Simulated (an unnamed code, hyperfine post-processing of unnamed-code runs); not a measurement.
# LiCoBO3: paramagnetic NMR shifts, part 2 of 2

Aim: the shifts that the unpaired electrons of Co give to the NMR lines of 7Li, 11B and 17O in LiCoBO3 at 298 K.

DFT, PBEsol+U, plane-wave PAW, default files, collinear spin, scalar-relativistic.

So far: Set-up; The ferromagnetic state; Spin flips.

## 3. Spin flips (continued)

The parallel state has -21399.8944 eV at zero smearing. Each flip reverses one ion with all its periodic images. It gives an energy and, by half the change of the contact field, the share of that set of ions in each shift at 298 K (ppm; atoms of one site can get unlike shares):

| atom reversed | energy (eV) | change (meV) | Li | B(1) | B(2) | B(3) | O(1) | O(2) | O(3) |
| --- | --- | --- | --- | --- | --- | --- | --- | --- | --- |
| Co1 | -21399.9193 | -24.9 | -101 / -6.4 / 39 | 731 | 571 | 345 | 45 / 733 / 8410 | 788 / 1300 / 8550 | -104 / 977 / 19500 |
| Co2 | -21399.9193 | -24.9 | -101 / -6.5 / 38 | 731 | 571 | 344 | 46 / 734 / 8430 | 787 / 1300 / 8550 | -103 / 975 / 19500 |
| Co3 | -21399.9193 | -24.9 | -101 / -6.7 / 38 | 732 | 573 | 345 | 45 / 734 / 8420 | 786 / 1300 / 8540 | -104 / 976 / 19500 |

In mean-field theory Θ = ΔE (S + 1) / (6 S k_B), as a plain mean over the flips, not weighted by how often each ion occurs: Θ = -80 K. Couplings between an ion and its own images are missing, and in this cell images lie no farther than 1.2 times the shortest distance between magnetic ions, so couplings that may matter are lost and this Θ is not relied on. Θ = 0 is used for the shifts.

## 4. Other levels of theory

Spin transfer to the ligands hangs on how far the functional delocalises the open shell, so other levels show how much the fields depend on it.

Contact fields (T) with all moments parallel; times on 4 threads of Arm Neoverse V1, shared host.

| level | moment (μB) | time | Li | B(1) | B(2) | B(3) | O(1) | O(2) |
| --- | --- | --- | --- | --- | --- | --- | --- | --- |
| PBEsol +U Co 3.3 eV | 9.00 | 98 s | -0.0183 | 0.583 | 0.456 | 0.274 | 2.45 | 2.84 |
| PBEsol +U Co 3 eV | 9.00 | 84 s | -0.0183 | 0.592 | 0.456 | 0.273 | 2.49 | 2.88 |
| LDA +U Co 3.3 eV | 9.00 | 75 s | -0.0270 | 0.579 | 0.366 | 0.245 | 2.33 | 2.71 |

## 5. Shifts at temperature

The shift is δ = B · g μB (S + 1) / (3 k_B (T − Θ)) with g = 2; at 298 K and Θ = 0 K one tesla gives 3757 ppm. The anisotropy is a sum over point dipoles on the Co ions, scaled alike; on atoms bound to Co, spin in their own p shell adds an anisotropy that this leaves out.

| site | nucleus | δ_iso (ppm) | with the calculated Θ | reduced anisotropy (ppm) | asymmetry |
| --- | --- | --- | --- | --- | --- |
| Li | 7Li | -69 | -54 | 748 | 0.08 |
| B(1) | 11B | 2190 | 1730 | -935 | 0.00 |
| B(2) | 11B | 1710 | 1350 | -129 | 0.01 |
| B(3) | 11B | 1030 | 810 | -1010 | 0.00 |
| O(1) | 17O | 9200 | 7250 | 3160 | 0.05 |
| O(2) | 17O | 10700 | 8390 | 3390 | 0.11 |
| O(3) | 17O | 20300 | 16000 | -2530 | 0.30 |

The reduced anisotropy is δ_zz − δ_iso, with zz the principal value farthest from δ_iso. The Weiss constant adds its own doubt: exchange couplings from semilocal functionals with a U can miss even their sign, and a Θ lower by 100 K would lower every shift by 25 %.

7Li MAS at 9.4 T (155.6 MHz), 60 kHz, 298 K; contact and dipolar shift alone, no orbital or quadrupolar part; lines under 1.5 % of the strongest are left out. NMR lines, with heights relative to the strongest:

| position (ppm) | label | intensity |
| --- | --- | --- |
| -840.2 | Li -2 | 3.1 |
| -454.5 | Li -1 | 39 |
| -68.7 | Li centre | 100 |
| 317.0 | Li +1 | 21 |
| 702.7 | Li +2 | 10 |

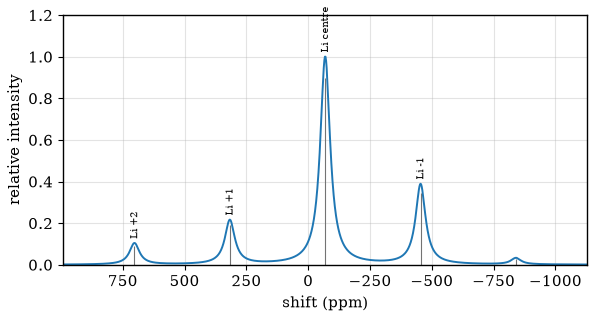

The NMR spectrum, broadened with Lorentzians of width 48 ppm; bars mark the lines.

11B MAS at 9.4 T (128.4 MHz), 60 kHz, 298 K; contact and dipolar shift alone, no orbital or quadrupolar part; lines under 1.5 % of the strongest are left out. NMR lines, with heights relative to the strongest:

| position (ppm) | label | intensity |
| --- | --- | --- |
| 94.3 | B(3) -2 | 7.4 |
| 561.5 | B(3) -1 | 13 |
| 1028.6 | B(3) centre | 51 |
| 1256.4 | B(1) -2 | 6.4 |
| 1495.8 | B(3) +1 | 26 |
| 1712.0 | B(2) centre | 100 |
| 1723.5 | B(1) -1 | 12 |
| 1963.0 | B(3) +2 | 2.4 |
| 2190.7 | B(1) centre | 56 |
| 2657.9 | B(1) +1 | 23 |
| 3125.1 | B(1) +2 | 1.9 |

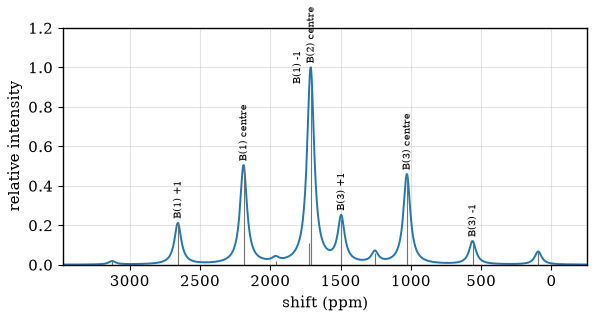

The NMR spectrum, broadened with Lorentzians of width 58 ppm; bars mark the lines.

## 6. Results

```
spin of Co                                   : 1.50
Weiss constant, mean field (rough, not used) : -80 K
7Li contact shift at 298 K, Θ = 0 K          : -69 ppm
11B contact shift at 298 K, Θ = 0 K          : 2190, 1710, 1030 ppm
17O contact shift at 298 K, Θ = 0 K          : 9200, 10700, 20300 ppm
```

What this shows: At 298 K the Co moments shift 7Li on Li by -69 ppm, 11B on B(1) by 2190 ppm, 11B on B(2) by 1710 ppm, 11B on B(3) by 1030 ppm, 17O on O(1) by 9200 ppm and 17O on O(2) by 10700 ppm, scaled with a pure Curie law. No measured Weiss constant is at hand, and the one from single flips is too rough to scale with, so the shifts are given for a pure Curie law; each 30 K of Θ would move them by about 10 %. The calculated Θ of -80 K would multiply them by 0.79. Over the levels shown that keep the moment, the field at Li runs from -0.0270 T (LDA +U Co 3.3 eV) to -0.0183 T (PBEsol +U Co 3 eV). 1 further run of this session (trial settings, or flips that did not finish) is not shown. The shift of Li is negative: the spin density at the nucleus is opposite to the Co moments, the mark of spin polarisation outweighing delocalisation. All this holds only well above the ordering temperature and the strongest exchange, neither of which is computed. The orbital (chemical) shift and the pseudocontact shift from g anisotropy are not included. The moment is taken as spin only; Co in this state can carry an orbital part, which raises the real effective moment. For anions bound to the magnetic ion the point-dipole anisotropy lacks the spin in their own p orbitals, and their lines are broad and relax fast. On O(1) and O(2) total and valence fields differ by over a quarter of the total (by up to 0.38 times the total); that core part hangs on the functional and on the program's treatment of the cores, and where it exceeds the total neither size nor sign of the shift is settled. The dipole sum is for a spherical crystallite; bulk susceptibility, which broadens real lines, and quadrupolar couplings are left out.

[Logs are printed without paths, hosts, clocks, repeated set-up lines and the standing remarks that a program may print on its own settings, such as how far it seeks lower states.]

[Hosts, paths, dates, database ids (printed as entryN), source tags and the programs' standing remarks are cut or masked in the printed files.]
